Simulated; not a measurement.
# Charge states of O_i in SiO₂

An O interstitial, placed in a void with 6 neighbours (O_i) in SiO₂ (P3₁21), in a supercell of 72 atoms, by r²SCAN. Formation energies are given under Si-rich conditions. The solid line is the lowest formation energy, dotted lines continue each charge state, and the slope is the charge.

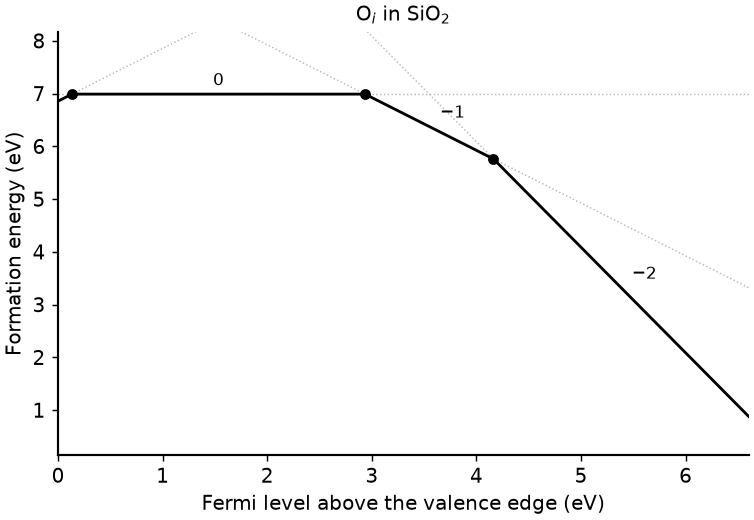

**Which charge state is the lowest with the Fermi level 5.3 eV above the valence edge, and what does the defect cost there?** −2, at 3.49 eV.

**Where is the level ε(+1/0)?** 0.13 eV above the valence edge, which is 6.47 eV below the conduction edge.

**Does it act as a donor or an acceptor when the Fermi level is in the middle of the gap?** As an acceptor: it is negatively charged.

Levels within about 0.2 eV of a band edge can't be told from shallow ones in a cell of 72 atoms. Charge states from +1 to −2 were run. Only this site was run; in some charge states another one may be lower. Charged states carry corrections for the periodic images and the potential's zero, of up to 1.28 eV. The gap is 6.60 eV in r²SCAN, as a rule still less than the measured one. Each limit is set by that element alone; where another compound of these elements is stable, the true range is narrower.

Unless a measurement is named, the values are calculated.

Wall times in the study that this comes from, which may hold more runs than are used here:

| run | level | formula | atoms | charge | k-mesh | cutoff | hardware | runs | wall time |
| --- | --- | --- | --- | --- | --- | --- | --- | --- | --- |
| relaxation of atoms | r2SCAN | Si24O49 | 73 | -2 | 1×1×1 | 500 eV | 8 threads of Arm Neoverse V2, overloaded host | 1 | 5.9 min |
| relaxation of atoms | r2SCAN, spin-polarised | Si24O49 | 73 | -2 to +1 | 1×1×1 | 500 eV | 8 threads of Arm Neoverse V2, shared host | 4 | 3.6 to 12 min each |
| relaxation of atoms | r2SCAN | Si24O49 | 73 | 0 | 1×1×1 | 500 eV | 8 threads of Arm Neoverse V2, shared host | 1 | 4.6 min |
| relaxation of atoms and bands | r2SCAN | SiO2 | 9 | 0 | 2×2×2 | 500 eV | 8 threads of Arm Neoverse V2, shared host | 1 | 41 s |
| SCF, from a saved state | r2SCAN | Si24O49 | 73 | -2 to 0 | 2×2×2 | 500 eV | 8 threads of Arm Neoverse V2, shared host | 6 | 53 to 99 s each |
| SCF and fields at the nuclei, from a saved state | r2SCAN, spin-polarised | Si24O49 | 73 | -2 to +1 | 2×2×2 | 500 eV | 8 threads of Arm Neoverse V2, shared host | 4 | 1.9 to 2.7 min each |
| SCF and bands | r2SCAN | SiO2 | 9 | 0 | 4×4×4 | 500 eV | 8 threads of Arm Neoverse V2, shared host | 1 | 24 s |
| place-levels (post-processing) | r2SCAN | Si24O49 | 73 | 0 | – | – | 8 threads of Arm Neoverse V2, shared host | 1 | 0.56 s |

Each time is that of one step. Some steps read the files of earlier runs, which need not all be listed here.
